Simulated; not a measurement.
# MgO (Fm-3m): Pb_Mg, q = −1, part 2 of 2

Wanted: the geometry of Pb_Mg at charge −1 in MgO (Fm-3m), and the states that it brings. We take a cell of 54 host atoms with 1 Mg taken out and 1 Pb put in.

Plane-wave PAW DFT, r2SCAN; relaxation and single points of a defect supercell at fixed charge in a uniform background.

So far: Starting point; Relaxing the atoms, r2SCAN.

**2. Relaxing the atoms, r2SCAN (continued)**

Level of this step: plane-wave PAW DFT, r2SCAN; relaxation of all atoms of a defect supercell at fixed charge in a uniform background; PAW set soft_1.

The steps of the relaxation:

```tsv
step	energy less that of the first step (eV)	largest force component (eV/Å)
1	0.0000	6.4109
2	-3.8127	1.5985
3	-4.3520	0.1953
4	-4.3827	0.6282
5	-4.4932	0.1896
6	-4.4826	0.1955
7	-4.5050	0.1867
8	-4.4187	0.3580
9	-4.5163	0.0325
10	-4.5169	0.0090
```

Relaxation steps 6, 8 were tried and not accepted.

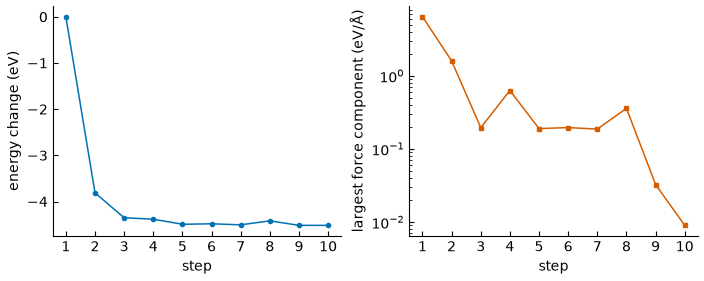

Energy and largest force along the relaxation.

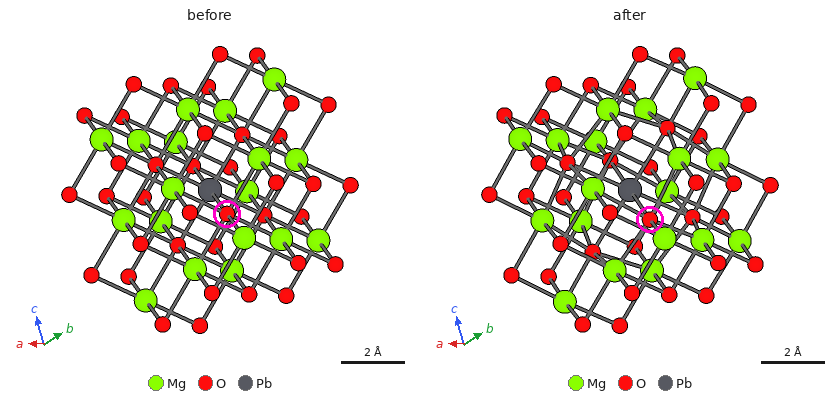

Before and after: the atoms that start within 5 Å of the centre. O50, which moves most, is ringed if it is among them.

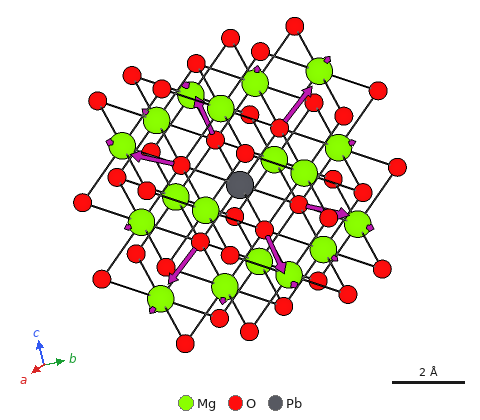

Displacements in the relaxation from the typed sites near the centre, exaggerated, the mean shift taken out; the longest in the cell stands for 0.28 Å.

The atoms that moved most (Å, from the sites as typed, ahead of the random displacement, the mean shift of all atoms taken out):

```tsv
atom	dx	dy	dz	length
O50	-0.072	-0.072	0.257	0.276
O46	-0.071	0.257	-0.073	0.276
O28	0.072	0.072	-0.257	0.276
O34	0.256	-0.072	-0.071	0.275
O32	0.071	-0.256	0.072	0.275
O44	-0.256	0.070	0.072	0.275
Mg29	0.005	0.005	-0.049	0.050
Mg11	-0.005	0.049	-0.005	0.050
```

The largest force component ends at 0.0090 eV/Å, within the tolerance of 0.02 eV/Å. The energy fell by 4.52 eV, counted from the randomly displaced start.

Neighbours of Pb51 at the end:

```tsv
atom	distance (Å)
O46	2.361
O34	2.362
O50	2.362
O44	2.362
O32	2.363
O28	2.363
Mg15	2.970
Mg39	2.970
Mg53	2.971
Mg33	2.972
Mg45	2.972
Mg49	2.972
Mg9	3.020
Mg13	3.021
Mg47	3.022
Mg37	3.022
```

**3. Levels and charges at this geometry**

The relaxed structure is kept and the sampling changed to a 2×2×2 shifted mesh. This run also reports how far each state near the gap is spread, and the spin density at the nuclei.

The sampling is now a 2×2×2 shifted mesh.

Contents of qm1_M1.point/input.yaml:

```yaml
crystal:
  checkpoint: "../qm1_M1.relax.run"
  host: checkpoint
total_charge: -1
basis:
  ecutwfc: 500
  xc_grid: 2
hamiltonian:
  xc: r2scan
  pseudopotentials: { kind: paw, paw: { folder: soft_1 } }
kpoints:
  mp_grid: { grid: [2, 2, 2], shift: [0.5, 0.5, 0.5] }
magnetization:
  spin_polarized: true
  initial_magnetization: 1
  spin_locking: { lock_magnetization: hard }
scf:
  occupations: { method: fermi_dirac, width: 0.01 }
  max_iter: 60
output:
  forces: true
  eigenvalues: true
  charged_corrections:
    epsilon: 3.24
    static_epsilon: 10.37
    defect_position: [0.666667, 0.666667, 0.333333]
  eigenstates: { localisation: true }
  populations: true
  efg: {}
  band_densities: [{ bands: [v1, v1] }, { bands: [c1, c1] }]
  write_density: true
  write_potential: true
  volumetric_format: npy
  elf: true
checkpoint:
  read: "../qm1_M1.relax.run"
  write: "../qm1_M1.point.run"
  compress: false
  write_wavefunctions: false
  write_every: 100000
```

On the command line:

```
dft run input.yaml --threads 4 --pin off --max-ram 7536MiB --backend cpu --events-out ev --progress --plain --runs-dir out
```

Numbers of over 12 decimals in the logs are rounded to 6 here.

Log:

```text
[...]
crystal.checkpoint: the structure is that of <dir>, a `relax` run, at its step 10: its result, under r2scan at a charge of -1 e; 54 atoms read, 0 with a starting moment; crystal.structure_sha256 for this input is
Pb: output.efg is read without spin–orbit coupling, which moves field gradients at and beside such atoms by some per cent and up to a factor of two; PAW files take it under magnetization.noncollinear and magnetization.spin_orbit
[...]
Crystal: 54 atoms, lattice volume = 502.776 Å³
Basis set: ecut = 500 eV, 12675 PW (Γ), exchange–correlation on 144×144×144 points (8 copies of the dense FFT grid, shifted against one another)
Bands: 273, of which v1, the nominal top of the filled ones, is band 219 counted from 1 (218 counted from 0)
Symmetry: 1 space group operations
[...]
k-points: 4 of 8 (time reversal used)
[...]
Stability of the state it starts from, as read at its close in the collinear treatment: not read, because the mixer in use, unlike msr1, does not test its closes by its own steps (another_mixer); its run was given moments
Starting moments: Σ|m| = 1 μB on 54 of 54 sites; this step starts from the density that it was given
[...]
SCF iter  10: F=-77428.933015 eV  HF=-77428.933015 eV  |F-HF|=8.44e-10  |Δ(HF+E_count)|=   2.75e-8  Δρ=9.03e-7 (↑9.03e-7 ↓8.78e-7)  dr2=1.05e-8  dr2_τ=1.93e-10  dr2_m=1.29e-10  M=1.000 μB ∫|m|=1.103 μB  ethr=1.60e-11  ⟨swp⟩=8.0  Hψ=11170  notcnv=0
SCF 1 converged in 10 iterations: F = -77428.933015 eV  dr2 = 1.05e-8
[...]
this state was not tested for a lower state beside it, because the mixer in use, unlike msr1, does not test its closes by its own steps (another_mixer; see scf.mixing.algorithm and scf.lower_state_search)
SCF converged after 10 iterations
Magnetization: 1.0000 μB (219.0000 up, 218.0000 down)
Absolute magnetization: 1.1068 μB (∫|ρ↑−ρ↓|, with the PAW one-centre terms)
[...]
Per-site moments (μB) at R_I (Å): [(0.000793187, 0.783135), (0.00307678, 0.855313), (0.000566404, 0.864815), [... 51 left out ...]
Free energy (F): -77428.933015 eV
[...]
Internal energy: -77428.933015 eV  (E = F + TS)
E sigma→0 (E₀):  -77428.933015 eV
Fermi energy:    14.283441 (↑ 14.412328, ↓ 12.647144) eV
[...]
--- Forces (eV/Å), atoms counted from 1 ---
  atom   1  Mg    -0.00200178     0.00048230    -0.03328783
  atom   2  O      0.00220951    -0.00454210    -0.00165064
  [... 25 atoms left out ...]
  atom  28  O      0.06232316     0.05654456    -0.20484986
  [... 3 atoms left out ...]
  atom  32  O      0.06173346    -0.20265973     0.06039912
  atom  33  Mg    -0.03285244     0.07197519     0.06746399
  atom  34  O      0.20329321    -0.05971385    -0.06351593
  [... 4 atoms left out ...]
  atom  39  Mg    -0.06927254     0.03810011    -0.06833521
  [... 4 atoms left out ...]
  atom  44  O     -0.20640217     0.06701515     0.05714560
  [... 1 atom left out ...]
  atom  46  O     -0.06407899     0.20452487    -0.05658937
  [... 2 atoms left out ...]
  atom  49  Mg     0.07408538     0.06383835    -0.03365258
  atom  50  O     -0.05945702    -0.05769372     0.20702468
  atom  51  Pb     0.00493779    -0.00544896    -0.00575909
  [... 3 atoms left out ...]
  max |Σ_I F_I| component: 1.68e-2 eV/Å
--- PAW observables at the nuclei: V_zz in 10²¹ V/m², potentials from the cell's mean, atoms counted from 1 ---
  [... 54 lines on atoms farther from the defect left out ...]
  atom  28  O  V_zz =    -3.100431   η = 0.2233   by run symmetry: allowed
            electrostatic potential = -625.763578 V   contact ρ = 2154.931579 e/Å³   contact ρ_s (e/Å³): all electrons +0.904450, valence +0.959681
  [... 6 lines on atoms farther from the defect left out ...]
  atom  32  O  V_zz =    -3.089560   η = 0.2254   by run symmetry: allowed
[...]
atom  33  Mg V_zz =    +0.395964   η = 0.6842   by run symmetry: allowed
[...]
atom  34  O  V_zz =    -3.078104   η = 0.2316   by run symmetry: allowed
[...]
atom  39  Mg V_zz =    +0.395162   η = 0.6728   by run symmetry: allowed
[...]
atom  44  O  V_zz =    -3.086772   η = 0.2274   by run symmetry: allowed
[...]
atom  46  O  V_zz =    -3.093707   η = 0.2289   by run symmetry: allowed
[...]
atom  49  Mg V_zz =    +0.397048   η = 0.6451   by run symmetry: allowed
[...]
atom  50  O  V_zz =    -3.098083   η = 0.2270   by run symmetry: allowed
[...]
atom  51  Pb V_zz =   -98.893427   η = 0.0004   by run symmetry: allowed
[...]
--- Charged-cell corrections in eV (Makov–Payne, q = -1.000 e, ε = 3.240 of the electrons, 10.370 with the ions) ---
[...]
E_corr1          = +0.807157  (monopole, q²α_M/2εL)
  F Makov-Payne    = n/a  (the rows are of the electrons' constant alone; dft place-levels tells what screens the charge)
[...]
--- Band table (eV; the first three rows and the last of 8) ---
[...]
[... further k-points left out ...]
--- Löwdin populations: 54 sites ---
  site symbol       q [e]    m [muB]
     0     Mg      8.4346     0.0014
     1      O      7.4323     0.0024
  [... 25 atoms left out ...]
    27      O      7.3361     0.0432
  [... 3 atoms left out ...]
    31      O      7.3360     0.0430
    32     Mg      8.4383     0.0094
    33      O      7.3356     0.0428
  [... 4 atoms left out ...]
    38     Mg      8.4382     0.0094
  [... 4 atoms left out ...]
    43      O      7.3359     0.0428
  [... 1 atom left out ...]
    45      O      7.3358     0.0431
  [... 2 atoms left out ...]
    48     Mg      8.4381     0.0093
    49      O      7.3359     0.0433
    50     Pb     13.8791     0.5495
  [... 3 atoms left out ...]
  spilling = 0.008591 (of n_electrons = 437.000000)
--- Band densities, each state counted as filled ---
  window                                       electrons  max residual (eV)  cut levels
  bands: [v1, v1]                    1.000000 + 1.000000             4.6e-4           0
  bands: [c1, c1]                    1.000000 + 1.000000             4.1e-4           0
```

Run time: 2.4 min. Hardware: 4 threads of Arm Neoverse V2, shared host; peak memory 3.9 GiB; 9 min of CPU time.

In the SCF lines HF is the Harris–Foulkes energy and dr2 the Hartree energy of the density residual, in eV; the loop may stop once dr2 is under the threshold and the program's other checks hold. Hψ counts applications of the Hamiltonian.

Under r2SCAN at a 2×2×2 shifted mesh the largest force component on this structure is 0.21 eV/Å, so it isn't at rest in these settings.

From eigenstates.tsv, first k-point; energies on the run's zero. The participation number counts the atoms that a state is spread over, of 54; bands count from 0.

```tsv
spin	band	energy (eV)	occupation	participation	largest share on	share
down	212	7.867	1.00	18.6	O50	0.08
down	213	8.122	1.00	12.8	O44	0.14
down	214	8.124	1.00	12.8	O28	0.13
down	215	8.224	1.00	22.0	O34	0.09
down	216	8.225	1.00	21.8	O28	0.09
down	217	10.593	1.00	7.2	Pb51	0.28
down	218	14.492	0.00	47.5	Pb51	0.06
down	219	15.201	0.00	17.7	Pb51	0.19
down	220	15.424	0.00	10.7	Pb51	0.25
down	221	15.428	0.00	10.7	Pb51	0.25
down	222	16.491	0.00	49.7	O26	0.03
up	213	8.048	1.00	12.9	O44	0.14
up	214	8.050	1.00	12.8	O28	0.13
up	215	8.180	1.00	25.0	O34	0.07
up	216	8.181	1.00	24.9	O28	0.07
up	217	10.315	1.00	7.6	Pb51	0.25
up	218	13.811	1.00	12.5	Pb51	0.23
up	219	14.750	0.00	50.0	Pb51	0.05
up	220	15.269	0.00	10.3	Pb51	0.25
up	221	15.274	0.00	10.3	Pb51	0.25
up	222	16.423	0.00	48.4	O26	0.03
up	223	16.851	0.00	46.6	O26	0.04
```

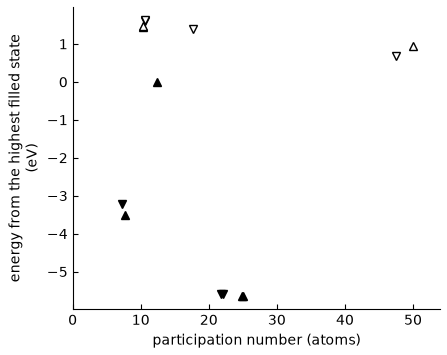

States next to the filling edge at the first k-point: energy against spread. Filled marks are occupied, open marks empty; triangles up and down are the spins.

Under r2SCAN at the first k-point of a 2×2×2 shifted mesh, the highest filled state is spin up, spread over 12 of 54 atoms, and the lowest empty one, 0.68 eV above it, is spin down, spread over 48 of 54 atoms.

Valence electrons by atom (Löwdin), nearest atoms first, with the excess over far atoms of the same element, which can also hold differences between inequivalent host sites (the log counts sites from 0):

```tsv
atom	distance from the centre (Å)	electrons	excess
Pb51	0.00	13.879	-
O32	2.36	7.336	-0.096
O44	2.36	7.336	-0.096
O34	2.36	7.336	-0.096
O50	2.36	7.336	-0.096
O28	2.36	7.336	-0.096
O46	2.37	7.336	-0.096
Mg33	2.97	8.438	0.001
```

The largest moments in the atoms' spheres: Pb51 0.07, O50 0.05, O28 0.05, O46 0.05, O32 0.05, O44 0.05 μB.

Isotropic hyperfine couplings from the contact spin densities (Fermi contact term with core polarisation, no dipolar part), the largest:

```tsv
atom	isotope	distance from the centre (Å)	contact spin density (e/Å³)	A (MHz)
Pb51	207Pb	0.00	-17.6	-2472.4
O28	17O	2.36	0.904	-81.2
O50	17O	2.36	0.904	-81.2
O46	17O	2.37	0.897	-80.6
O32	17O	2.36	0.897	-80.6
O44	17O	2.36	0.892	-80.1
O34	17O	2.36	0.890	-80.0
O52	17O	3.65	0.502	-45.1
O26	17O	3.64	0.498	-44.7
Mg15	25Mg	2.97	0.244	-9.9
```

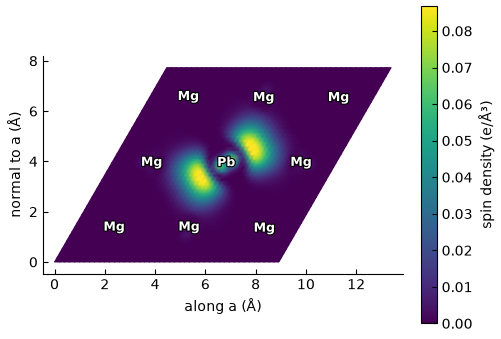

Spin density in the ac plane at fractional y = 0.667, through the centre, with atoms of Mg and Pb within 0.45 Å of it.

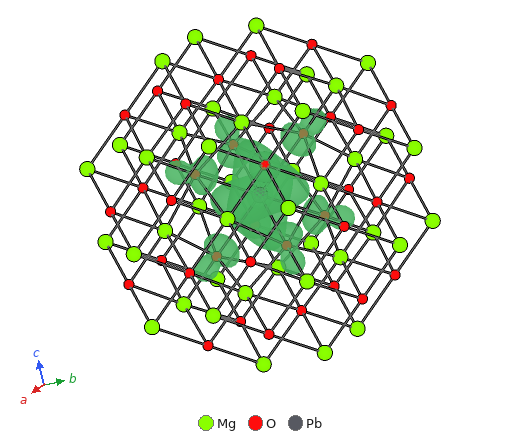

Surface of spin density = 0.013 e/Å³, which holds about 70 % of the integral of its size. Atoms within 5.5 Å of the centre are drawn.

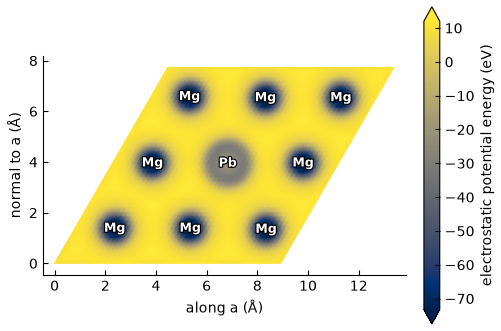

Electrostatic potential energy in the ac plane at fractional y = 0.667, through the centre, with atoms of Mg and Pb within 0.45 Å of it. With pseudopotentials it is smooth inside the atoms' cores, unlike the true potential.

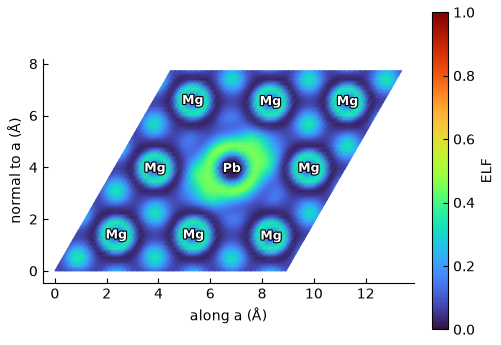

ELF in the ac plane at fractional y = 0.667, through the centre, with atoms of Mg and Pb within 0.45 Å of it. It is the smooth field of the valence electrons, not physical close to the nuclei.

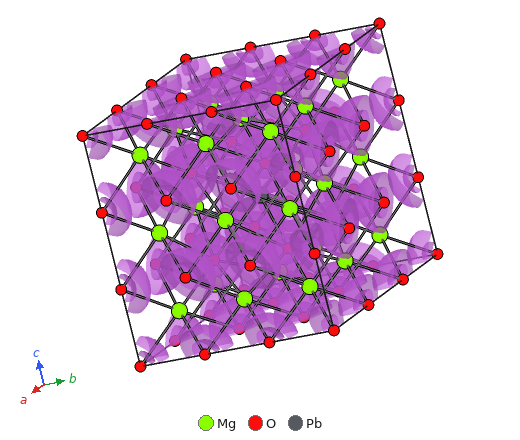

Surface of ELF = 0.76. Bonds to atoms that aren't drawn are left out.

From the caveats of place-levels on the r2SCAN run of this state at a 2×2×2 shifted mesh, each cut to its opening words:

- charge −1 (1 μB): a band-filling correction moves a carrier to the host's band edge, which changes its energy by -0.393 eV
- charge −1 (1 μB): its alignment with the host at atomic sites is doubtful: the cell is too small to show whether the defect's potential has decayed: take a larger one
- charge −1 (1 μB): flagged: stability check not made

**4. What came out**

| Property | Result |
| --- | --- |
| charge | −1 |
| total moment | 1.00 μB, locked in the input |
| energy gained in the first finished relaxation of this state as set up | 4.52 eV, from the randomly displaced start |
| largest displacement from the ideal sites | 0.28 Å |
| neighbours of Pb51 | O 2.36, O 2.36, O 2.36, O 2.36, O 2.36, O 2.36 Å |
| move of Pb51 off its site | 0.00 Å |
| highest filled state at the first k-point | spin up, spread over 12 of 54 atoms |
| lowest empty state at the first k-point | 0.68 eV above it, spin down, spread over 48 of 54 atoms |

In words: At charge −1 the cell relaxes by 4.52 eV from its start (a figure that depends in part on that start) in its first finished relaxation; after the last one (r2SCAN) atoms stand up to 0.28 Å from the ideal sites; at the first k-point the highest filled state is spread over 12 of 54 atoms and the lowest empty one lies 0.68 eV above it. place-levels (r2SCAN) holds charge −1 at 1 μB, and puts (0/−1) at 6.17 eV (with band filling) above the valence top, with a gap of 5.68 eV. The energy fell by 4.517 eV from the randomly displaced start; against the sites as typed, O50 ends farthest off, by 0.28 Å, once the mean shift is taken out. Against a neutral run at the same places, place-levels reads the difference in charge as narrow (0.97 Å where it is widest against the cell, wide from 1.26 Å); the carrier so read can be that of either run. Under r2SCAN at a 2×2×2 shifted mesh, the place-levels run that reads this state adds a band-filling term of -0.39 eV, which it does where it finds carriers beyond a band edge of the host. Limits: the images are only 8.9 Å apart; r2SCAN makes the gap too small and tends to spread out bound carriers; spin–orbit coupling, which can matter with heavy atoms, is left out; force components of up to 0.21 eV/Å remain in a run at the final settings.

[Logs are printed without paths, hosts, clocks, repeated set-up lines and the standing remarks that a program may print on its own settings, such as how far it seeks lower states.]

[Hosts, paths, dates, database ids (printed as entryN), source tags and the programs' standing remarks are cut or masked in the printed files.]

[A defect's name tells the site on which it was built; relaxed atoms can leave that site.]

[For some hosts the program warned that the k-mesh of the response run may be too coarse for force constants and the static dielectric constant; such warnings are not shown here.]
